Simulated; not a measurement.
**V_Cd (0) in a 72-atom cell of CdSe (P6_3mc)**

One charge state (0) of a vacancy in CdSe (P6_3mc), run in a cell of 72 host atoms with 1 Cd taken out.

Calculated with an electronic-structure code; plane-wave PAW DFT, r2SCAN; relaxation and single points of a defect supercell.

### Step 1. Set-up

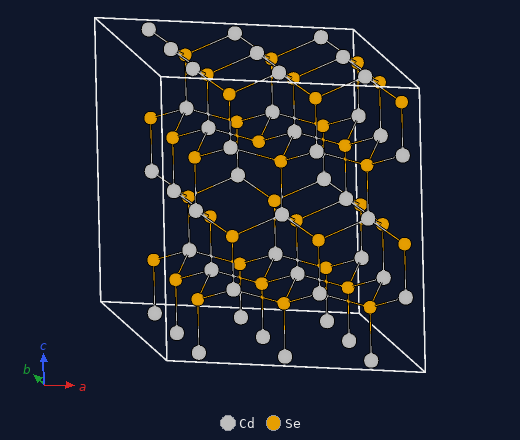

The cell as given, slightly off an axis (cadmium light grey, selenium orange). Some periodic images of atoms are drawn too.

The cell holds 71 atoms: 35 Cd and 36 Se. Cell: a = 13.023 Å, b = 13.023 Å, c = 14.159 Å, α = 90.0°, β = 90.0°, γ = 120.0°. It derives from CdSe (space group P6_3mc). Nearest the centre at fractional (0.444, 0.556, 0.500): Se12 at 2.66 Å, Se43 at 2.66 Å, Se36 at 2.66 Å, Se38 at 2.66 Å, Cd14 at 4.34 Å, Cd45 at 4.34 Å, Cd37 at 4.34 Å, Cd10 at 4.34 Å.

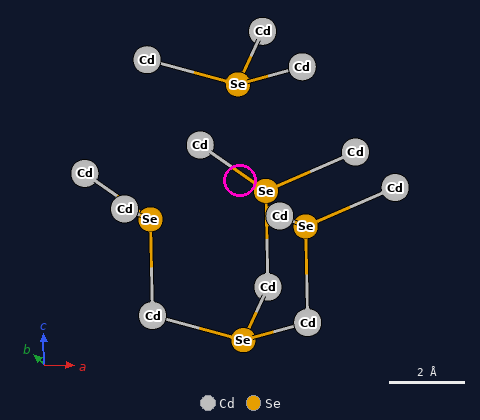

The atoms within 5 Å of the centre. A ring marks the centre wherever it is empty.

The host's dielectric constants go in as inputs: (8.02, 8.02, 8.09) for the electrons alone, (11.43, 11.43, 12.09) with the ions, computed on the host (DFPT, PBEsol, on the r2SCAN cell), and a cell off the functional's own equilibrium shifts the ionic part.

The cell's shortest repeat is 13.0 Å.

The total moment is held at 2 μB.

### Step 2. Relaxation, r2SCAN

Each atom starts 0.05 Å or so off its site in a random direction: a symmetric start keeps its symmetry, and would miss off-centre moves and Jahn–Teller distortions. Forces are taken at one point at (¼, ¼, ¼). The moment is locked at 2 μB to get this spin state; other moments, where tried, are runs of their own.

The input, q0_M2.relax/input.yaml:

```yaml
crystal:
  lattice:
    - [13.02269577, 0.0, 0.0]
    - [-6.51134789, 11.27798537, 0.0]
    - [0.0, 0.0, 14.15932736]
  atoms:
    - { symbol: Cd, position: [0.11111111, 0.22222222, 2.861e-05] }
    - { symbol: Cd, position: [0.22222222, 0.11111111, 0.25002861] }
    - { symbol: Se, position: [0.11111111, 0.22222222, 0.18797139] }
    - { symbol: Se, position: [0.22222222, 0.11111111, 0.43797139] }
    - { symbol: Cd, position: [0.11111111, 0.22222222, 0.50002861] }
    - { symbol: Cd, position: [0.22222222, 0.11111111, 0.75002861] }
    - { symbol: Se, position: [0.11111111, 0.22222222, 0.68797139] }
    - { symbol: Se, position: [0.22222222, 0.11111111, 0.93797139] }
    - { symbol: Cd, position: [0.11111111, 0.55555556, 2.861e-05] }
    - { symbol: Cd, position: [0.22222222, 0.44444444, 0.25002861] }
    - { symbol: Se, position: [0.11111111, 0.55555556, 0.18797139] }
    - { symbol: Se, position: [0.22222222, 0.44444444, 0.43797139] }
    - { symbol: Cd, position: [0.11111111, 0.55555556, 0.50002861] }
    - { symbol: Cd, position: [0.22222222, 0.44444444, 0.75002861] }
    - { symbol: Se, position: [0.11111111, 0.55555556, 0.68797139] }
    - { symbol: Se, position: [0.22222222, 0.44444444, 0.93797139] }
    - { symbol: Cd, position: [0.11111111, 0.88888889, 2.861e-05] }
    - { symbol: Cd, position: [0.22222222, 0.77777778, 0.25002861] }
    - { symbol: Se, position: [0.11111111, 0.88888889, 0.18797139] }
    - { symbol: Se, position: [0.22222222, 0.77777778, 0.43797139] }
    - { symbol: Cd, position: [0.11111111, 0.88888889, 0.50002861] }
    - { symbol: Cd, position: [0.22222222, 0.77777778, 0.75002861] }
    - { symbol: Se, position: [0.11111111, 0.88888889, 0.68797139] }
    - { symbol: Se, position: [0.22222222, 0.77777778, 0.93797139] }
    - { symbol: Cd, position: [0.44444444, 0.22222222, 2.861e-05] }
    - { symbol: Cd, position: [0.55555556, 0.11111111, 0.25002861] }
    - { symbol: Se, position: [0.44444444, 0.22222222, 0.18797139] }
    - { symbol: Se, position: [0.55555556, 0.11111111, 0.43797139] }
    - { symbol: Cd, position: [0.44444444, 0.22222222, 0.50002861] }
    - { symbol: Cd, position: [0.55555556, 0.11111111, 0.75002861] }
    - { symbol: Se, position: [0.44444444, 0.22222222, 0.68797139] }
    - { symbol: Se, position: [0.55555556, 0.11111111, 0.93797139] }
    - { symbol: Cd, position: [0.44444444, 0.55555556, 2.861e-05] }
    - { symbol: Cd, position: [0.55555556, 0.44444444, 0.25002861] }
    - { symbol: Se, position: [0.44444444, 0.55555556, 0.18797139] }
    - { symbol: Se, position: [0.55555556, 0.44444444, 0.43797139] }
    - { symbol: Cd, position: [0.55555556, 0.44444444, 0.75002861] }
    - { symbol: Se, position: [0.44444444, 0.55555556, 0.68797139] }
    - { symbol: Se, position: [0.55555556, 0.44444444, 0.93797139] }
    - { symbol: Cd, position: [0.44444444, 0.88888889, 2.861e-05] }
    - { symbol: Cd, position: [0.55555556, 0.77777778, 0.25002861] }
    - { symbol: Se, position: [0.44444444, 0.88888889, 0.18797139] }
    - { symbol: Se, position: [0.55555556, 0.77777778, 0.43797139] }
    - { symbol: Cd, position: [0.44444444, 0.88888889, 0.50002861] }
    - { symbol: Cd, position: [0.55555556, 0.77777778, 0.75002861] }
    - { symbol: Se, position: [0.44444444, 0.88888889, 0.68797139] }
    - { symbol: Se, position: [0.55555556, 0.77777778, 0.93797139] }
    - { symbol: Cd, position: [0.77777778, 0.22222222, 2.861e-05] }
    - { symbol: Cd, position: [0.88888889, 0.11111111, 0.25002861] }
    - { symbol: Se, position: [0.77777778, 0.22222222, 0.18797139] }
    - { symbol: Se, position: [0.88888889, 0.11111111, 0.43797139] }
    - { symbol: Cd, position: [0.77777778, 0.22222222, 0.50002861] }
    - { symbol: Cd, position: [0.88888889, 0.11111111, 0.75002861] }
    - { symbol: Se, position: [0.77777778, 0.22222222, 0.68797139] }
    - { symbol: Se, position: [0.88888889, 0.11111111, 0.93797139] }
    - { symbol: Cd, position: [0.77777778, 0.55555556, 2.861e-05] }
    - { symbol: Cd, position: [0.88888889, 0.44444444, 0.25002861] }
    - { symbol: Se, position: [0.77777778, 0.55555556, 0.18797139] }
    - { symbol: Se, position: [0.88888889, 0.44444444, 0.43797139] }
    - { symbol: Cd, position: [0.77777778, 0.55555556, 0.50002861] }
    - { symbol: Cd, position: [0.88888889, 0.44444444, 0.75002861] }
    - { symbol: Se, position: [0.77777778, 0.55555556, 0.68797139] }
    - { symbol: Se, position: [0.88888889, 0.44444444, 0.93797139] }
    - { symbol: Cd, position: [0.77777778, 0.88888889, 2.861e-05] }
    - { symbol: Cd, position: [0.88888889, 0.77777778, 0.25002861] }
    - { symbol: Se, position: [0.77777778, 0.88888889, 0.18797139] }
    - { symbol: Se, position: [0.88888889, 0.77777778, 0.43797139] }
    - { symbol: Cd, position: [0.77777778, 0.88888889, 0.50002861] }
    - { symbol: Cd, position: [0.88888889, 0.77777778, 0.75002861] }
    - { symbol: Se, position: [0.77777778, 0.88888889, 0.68797139] }
    - { symbol: Se, position: [0.88888889, 0.77777778, 0.93797139] }
  host:
    repeats: [3, 3, 2]
    atoms:
      - { symbol: Cd, position: [0.33333333, 0.66666667, 5.722e-05] }
      - { symbol: Cd, position: [0.66666667, 0.33333333, 0.50005722] }
      - { symbol: Se, position: [0.33333333, 0.66666667, 0.37594278] }
      - { symbol: Se, position: [0.66666667, 0.33333333, 0.87594278] }
basis:
  ecutwfc: 500
  xc_grid: 2
hamiltonian:
  xc: r2scan
  pseudopotentials: { kind: paw, paw: { folder: soft_1 } }
kpoints:
  mp_grid: { grid: [1, 1, 1], shift: [0.25, 0.25, 0.25] }
magnetization:
  spin_polarized: true
  initial_magnetization: 2
  spin_locking: { lock_magnetization: hard }
scf:
  occupations: { method: fixed }
  max_iter: 100
output:
  forces: true
  charged_corrections:
    epsilon: [8.02, 8.02, 8.09]
    static_epsilon: [11.43, 11.43, 12.09]
    defect_position: [0.444444, 0.555556, 0.500029]
relax:
  f_tol: 0.02
  max_steps: 80
  random_displacement: { amplitude: 0.05, seed: 161 }
checkpoint:
  write: "../q0_M2.relax.run"
  compress: false
  write_wavefunctions: true
  write_every: 100000
```

The run is started by

```bash
$ dft run input.yaml --threads 6 --pin off --max-ram 37683MiB --backend cuda --events-out ev --progress --plain --runs-dir out
```

Numbers of over 12 decimals in the logs are rounded to 6 here.

Log:

```text
[... repeated set-up lines and file paths are left out, and long positions are rounded to six places ...]
Warning: This run holds its total moment fixed (magnetization.spin_locking.lock_magnetization: hard) and mixes its density by anderson or broyden (scf.mixing.algorithm, typed or taken by auto). [...]
Engine: dft, x86_64-unknown-linux-gnu
Pseudopotentials: kind: paw
Pseudopotential: Cd, paw, valence charge 20, recommended cutoff 500 eV (meta_gga), soft_1/Cd.paw
Pseudopotential: Se, paw, valence charge 16, recommended cutoff 500 eV (meta_gga), soft_1/Se.paw
Functional definition: r2SCAN
  parameter k0 = 0.174
  parameter k1 = 0.065
  parameter a1 = 4.9479
  exchange = r2scan_x(k0 = k0, k1 = k1, a1 = a1)
  correlation = r2scan_c
device memory: the entry about to start is reckoned to put 17.8 GiB on a device that reports 59.4 GiB free
GPU FFT provider: cuFFT
GPU libraries: cuBLAS 13.8.2, cuFFT 12.4.0, cuSOLVER 12.3.4
Crystal: 71 atoms, lattice volume = 2079.577 Å³
Basis set: ecut = 500 eV, 52785 PW (Γ), exchange–correlation on 192×192×216 points (8 copies of the dense FFT grid, shifted against one another)
Bands: 767, of which v1, the nominal top of the filled ones, is band 638 counted from 1 (637 counted from 0)
Symmetry: 1 space group operations
k-points: 1
Non-local potential: Cd, projectors of the file, l = 0: 3, l = 1: 2, l = 2: 2, l = 3: 1
Non-local potential: Se, projectors of the file, l = 0: 2, l = 1: 2, l = 2: 3, l = 3: 1
PAW form: soft (Blöchl's): semilocal exchange-correlation on the pseudo side does not see the compensation charge
PAW frozen core: Cd, regenerated for the run's functional (the file was generated under x = pbe(κ = 0.804, μ = 0.219515), c = pbe(β = 0.066725))
PAW frozen core: Se, regenerated for the run's functional (the file was generated under x = pbe(κ = 0.804, μ = 0.219515), c = pbe(β = 0.066725))
PAW one-centre angular grid: Cd, 590 points (default); XC on 160 Gauss nodes
PAW one-centre angular grid: Se, 590 points (default); XC on 160 Gauss nodes
Initial density: superposition of atomic densities (chi_scale 0.1, normalization cell, long waves kept (reshape's long-wave potential 0.25 eV rms))
Starting moments: Σ|m| = 2 μB on 71 of 71 sites
Initial wavefunctions: pseudopotential atomic-orbital guess
GPU buffer pool allocated for 995328 grid points (all kernels)
GPU transforms: local potential and band sums: pruned to the plane-wave sphere, on 96×96×108
Functional: x = r2scan, c = r2scan; τ floored in thin density (d = 2e-4 eV/Å³)
SCF iter   1: F=—  HF=-486667.783112 eV  |F-HF|=—  |Δ(HF+E_count)|=         —  Δρ=2.60e-2 (↑2.57e-2 ↓2.60e-2)  dr2=5.34e1  dr2_τ=2.95e-2  dr2_m=1.92e-1  M=2.000 μB ∫|m|=2.060 μB  β_m=1.20  ethr=3.10e-3  ⟨swp⟩=5.0  Hψ=4186  notcnv=0  defer=250
preconditioner: auto → Resta (q_TF=auto, 2.515 Å⁻¹)  ε∞=3.4  [insulator: Δε(μ)=0.201 eV  Ē_g=13.133 eV  n_scr=562 (ndim 8)  ℏωp=20.5 eV  f_vac=0.179  ε∞_Penn≈3.4]
spin=Collinear: Resta preconditioning applied to the charge; magnetization (m = ρ↑ − ρ↓) channel mixes plain (no charge-response kernel on spin).
SCF iter   2: F=—  HF=-486657.081671 eV  |F-HF|=—  |Δ(HF+E_count)|=    1.07e1  Δρ=1.55e-2 (↑1.54e-2 ↓1.55e-2)  dr2=1.79e1  dr2_τ=1.60e-1  dr2_m=4.63e-3  M=2.000 μB ∫|m|=2.318 μB  β_m=1.20  ethr=3.10e-3  ⟨swp⟩=2.5  Hψ=2279  notcnv=0  defer=252  κ⁻¹=1.0e0(r=1)
SCF iter   3: F=—  HF=-486652.916474 eV  |F-HF|=—  |Δ(HF+E_count)|=    4.17e0  Δρ=6.43e-3 (↑6.43e-3 ↓5.97e-3)  dr2=1.79e0  dr2_τ=1.04e-2  dr2_m=1.26e-2  M=2.000 μB ∫|m|=2.386 μB  β_m=1.20  ethr=1.40e-3  ⟨swp⟩=2.0  Hψ=2064  notcnv=0  defer=254  κ⁻¹=2.2e-2(r=2)
SCF iter   4: F=—  HF=-486652.857344 eV  |F-HF|=—  |Δ(HF+E_count)|=   5.91e-2  Δρ=3.95e-3 (↑3.45e-3 ↓3.95e-3)  dr2=8.66e-1  dr2_τ=3.40e-3  dr2_m=6.87e-3  M=2.000 μB ∫|m|=2.303 μB  β_m=1.20  ethr=1.40e-4  ⟨swp⟩=2.0  Hψ=2074  notcnv=0  defer=254  κ⁻¹=1.0e-2(r=3)
SCF iter   5: F=—  HF=-486652.845757 eV  |F-HF|=—  |Δ(HF+E_count)|=   1.16e-2  Δρ=1.79e-3 (↑1.79e-3 ↓1.62e-3)  dr2=2.55e-1  dr2_τ=9.34e-4  dr2_m=1.71e-3  M=2.000 μB ∫|m|=2.300 μB  β_m=1.20  ethr=6.79e-5  ⟨swp⟩=3.0  Hψ=1958  notcnv=0  defer=254  κ⁻¹=5.9e-3(r=4)
SCF iter   6: F=—  HF=-486652.910905 eV  |F-HF|=—  |Δ(HF+E_count)|=   6.51e-2  Δρ=2.09e-3 (↑5.70e-4 ↓2.09e-3)  dr2=3.56e-1  dr2_τ=1.26e-3  dr2_m=2.28e-2  M=2.000 μB ∫|m|=2.301 μB  β_m=1.20  ethr=2.00e-5  ⟨swp⟩=3.0  Hψ=2109  notcnv=0  defer=254  κ⁻¹=1.0e-3(r=5)
SCF iter   7: F=—  HF=-486652.922951 eV  |F-HF|=—  |Δ(HF+E_count)|=   1.20e-2  Δρ=1.45e-3 (↑4.44e-4 ↓1.45e-3)  dr2=1.90e-1  dr2_τ=5.45e-4  dr2_m=9.31e-3  M=2.000 μB ∫|m|=2.288 μB  β_m=1.20  ethr=2.00e-5  ⟨swp⟩=2.5  Hψ=1973  notcnv=0  defer=254  κ⁻¹=2.8e-4(r=6)
SCF iter   8: F=—  HF=-486652.924205 eV  |F-HF|=—  |Δ(HF+E_count)|=   1.25e-3  Δρ=6.01e-4 (↑4.02e-4 ↓6.01e-4)  dr2=3.92e-2  dr2_τ=1.07e-4  dr2_m=1.09e-3  M=2.000 μB ∫|m|=2.287 μB  β_m=1.20  ethr=1.49e-5  ⟨swp⟩=2.5  Hψ=1866  notcnv=0  defer=254  κ⁻¹=1.4e-4(r=7)
SCF iter   9: F=—  HF=-486652.901270 eV  |F-HF|=—  |Δ(HF+E_count)|=   2.29e-2  Δρ=6.18e-4 (↑2.41e-4 ↓6.18e-4)  dr2=3.17e-2  dr2_τ=1.02e-4  dr2_m=1.74e-3  M=2.000 μB ∫|m|=2.286 μB  β_m=1.20  ethr=3.07e-6  ⟨swp⟩=3.0  Hψ=2070  notcnv=0  defer=254  κ⁻¹=6.8e-5(r=8)
[...]
relax step   3: F+E_penalty+E_count = -486653.50213963 eV  Δ(F+E_penalty+E_count) = -2.232e-1 eV  max|allowed force component| = 2.025e-1 eV/Å  Δτ_max = 0.2000 Å  (14 SCF iters, dr2 threshold 1.19e-5 eV, accepted)
relax step   4: F+E_penalty+E_count = -486653.51672789 eV  Δ(F+E_penalty+E_count) = -1.459e-2 eV  max|allowed force component| = 1.196e-1 eV/Å  Δτ_max = 0.1948 Å  (15 SCF iters, dr2 threshold 8.83e-6 eV, accepted)
relax step   5: F+E_penalty+E_count = -486653.49245585 eV  Δ(F+E_penalty+E_count) = +2.427e-2 eV  max|allowed force component| = 1.952e-1 eV/Å  Δτ_max = 0.1534 Å  (14 SCF iters, dr2 threshold 3.08e-6 eV, rejected (line search))
[...]
relax step   6: F+E_penalty+E_count = -486653.52675012 eV  Δ(F+E_penalty+E_count) = -1.002e-2 eV  max|allowed force component| = 1.899e-2 eV/Å  Δτ_max = 0.0767 Å  (17 SCF iters, accepted)
NSCF: frozen V_eff on 1 k-points
the band table was solved once a step of the walk had ended and its energy, with any forces and stress, was formed, with the checks that follow a solve (6181 applications of the Hamiltonian). They found nothing against the state; [...]
iter 1 solved again at ethr=2.77e-12 eV; its pass at ethr=3.10e-3 eV (dr2=3.53e-8 eV) is discarded
SCF iter   1: F=—  HF=-486653.526750 eV  |F-HF|=—  |Δ(HF+E_count)|=         —  Δρ=8.08e-7 (↑7.53e-7 ↓8.08e-7)  dr2=3.52e-8  dr2_τ=4.06e-10  dr2_m=7.60e-10  M=2.000 μB ∫|m|=2.269 μB  β_m=1.20  ethr=2.77e-12  ⟨swp⟩=2.0  Hψ=5538  notcnv=0
SCF iter   2: F=-486653.526750 eV  HF=-486653.526750 eV  |F-HF|=3.26e-9  |Δ(HF+E_count)|=   1.63e-9  Δρ=5.74e-7 (↑5.50e-7 ↓5.74e-7)  dr2=1.98e-8  dr2_τ=2.15e-10  dr2_m=5.50e-11  M=2.000 μB ∫|m|=2.269 μB  ethr=2.76e-12  ⟨swp⟩=3.0  Hψ=3101  notcnv=0
SCF 7 converged in 2 iterations: F = -486653.526750 eV  dr2 = 1.98e-8
NSCF: frozen V_eff on 1 k-points
the band table was solved once a step of the walk had ended and its energy, with any forces and stress, was formed, with the checks that follow a solve (4724 applications of the Hamiltonian). They found nothing against the state; [...]
SCF converged after 2 iterations
Stability not checked: this state was not tested for a lower state beside it, because the mixer in use, unlike msr1, does not test its closes by its own steps (another_mixer; see scf.mixing.algorithm and scf.lower_state_search)
Magnetization: 2.0000 μB (639.0000 up, 637.0000 down)
Absolute magnetization: 2.2392 μB (∫|ρ↑−ρ↓|, with the PAW one-centre terms)
Spin contamination: 0.0064 ħ² per cell (⟨S²⟩ above its minimum at these occupations)
Per-site moments (μB) at R_I (Å): [(0.00118848, 1.096950), (0.000795314, 1.097006), (0.00998355, 1.095814), [... 68 left out ...]
Free energy (F): -486653.526750 eV
Harris-Foulkes:  -486653.526750 eV  (|F-HF|=3.26e-9)
Internal energy: -486653.526750 eV  (E = F + TS)
E sigma→0 (E₀):  -486653.526750 eV
Fermi energy:    6.194251 (↑ 6.194251, ↓ 6.181304) eV
--- Per-component energies (eV) ---
  E_band       = -33778.953980
  E_kinetic    = 19400.369635
  E_local      = -239520.550591  (includes V_loc(G=0)·N_el)
  E_nonlocal   = -8491.418367
  E_hartree    = 116353.092618
  E_xc         = -8099.046065
  E_vxc        = -11065.218870  (∫ρ·V_xc dr)
  E_paw        = -221376.975680  (= ΣΔE_a)
  E_vpaw       = -27503.048631  (= ΣTr[D̂ρ^β])
  E_aug_tail   = 0.000192  (compensation charges beyond the density's cutoff)
  E_vtau       = 694.728096  (kinetic-family band-sum trace: ∫τ·v_τ [+ j·A + Jᵃ·Aᵃ] dr)
  E_ewald      = -144835.700365
  E_core_change = -83.298126  (= ΣΔE_core)
  E_smearing   = -0.000000  (= −TS)
  E_closure    = 0.000000  (closes the sum)
  Σ components = -486653.526750   (vs F -486653.526750, Δ=0.00e0)
--- Forces (eV/Å), atoms counted from 1 ---
  atom   1  Cd     0.00027076     0.01017591    -0.01361147
  atom   2  Cd     0.00121988    -0.00150868     0.00524459
  [... 7 atoms left out ...]
  atom  10  Cd    -0.00383866    -0.00152825     0.00206653
  [... 1 atom left out ...]
  atom  12  Se     0.01898261     0.00073330    -0.01153264
  [... 1 atom left out ...]
  atom  14  Cd    -0.00918861    -0.00484904     0.00193392
  [... 19 atoms left out ...]
  atom  34  Cd    -0.00544494     0.00171303     0.00503604
  [... 1 atom left out ...]
  atom  36  Se     0.00374099    -0.00024069    -0.00388930
  atom  37  Cd     0.01303806    -0.00162131    -0.00468197
  atom  38  Se    -0.00446763    -0.00383196     0.00643666
  [... 2 atoms left out ...]
  atom  41  Cd    -0.00184175     0.00256815     0.00308114
  [... 1 atom left out ...]
  atom  43  Se     0.00733017    -0.00447949    -0.00364535
  [... 1 atom left out ...]
  atom  45  Cd     0.00508261     0.01133419    -0.00054210
  [... 26 atoms left out ...]
  max |Σ_I F_I| component: 7.95e-3 eV/Å
--- Band table (eV) ---
  k-point 0 ↑: bands = ["-97.9917", "-97.9910", "-97.9869", "-97.9802", [... 759 left out ...] "14.7842", "14.8145", "14.8559", "14.8886"]
  k-point 0 ↓: bands = ["-97.9891", "-97.9882", "-97.9842", "-97.9770", [... 759 left out ...] "14.8016", "14.8324", "14.8744", "14.9025"]
--- Relaxed structure (6 steps of the walk, 5 accepted, 0 SCFs on fresh bases) ---
  F+E_penalty+E_count = -486653.52675012 eV   max|allowed force component| = 1.899e-2 eV/Å
  atoms:
    - { symbol: Cd, position: [0.110804, 0.223267, -6.435001921568977e-5] }
    - { symbol: Cd, position: [0.222166, 0.110433, 0.250092] }
    [... 7 atoms left out ...]
    - { symbol: Cd, position: [0.222581, 0.442785, 0.260182] }
    [... 1 atom left out ...]
    - { symbol: Se, position: [0.238725, 0.453582, 0.444857] }
    [... 1 atom left out ...]
    - { symbol: Cd, position: [0.226604, 0.445597, 0.744650] }
    [... 19 atoms left out ...]
    - { symbol: Cd, position: [0.553820, 0.443798, 0.254318] }
    [... 1 atom left out ...]
    - { symbol: Se, position: [0.552610, 0.447035, 0.440782] }
    - { symbol: Cd, position: [0.554652, 0.446252, 0.745184] }
    - { symbol: Se, position: [0.445493, 0.556092, 0.678444] }
    [... 2 atoms left out ...]
    - { symbol: Cd, position: [0.554036, 0.772227, 0.258785] }
    [... 1 atom left out ...]
    - { symbol: Se, position: [0.546280, 0.761110, 0.444767] }
    [... 1 atom left out ...]
    - { symbol: Cd, position: [0.554899, 0.773223, 0.746356] }
    [... 26 atoms left out ...]
```

The job ended after 52 s (1 × NVIDIA H100 80GB HBM3 with 6 threads of AMD EPYC 7R13 (Zen 3), shared host; peak memory 6.6 GiB; 89 s of CPU time).

(Part 1 of 2 ends here.)

[Logs are printed without paths, hosts, clocks, repeated set-up lines and the standing remarks that a program may print on its own settings, such as how far it seeks lower states.]

[Hosts, paths, dates, database ids (printed as entryN), source tags and the programs' standing remarks are cut or masked in the printed files.]

[A defect's name tells the site on which it was built; relaxed atoms can leave that site.]

[For some hosts the program warned that the k-mesh of the response run may be too coarse for force constants and the static dielectric constant; such warnings are not shown here.]
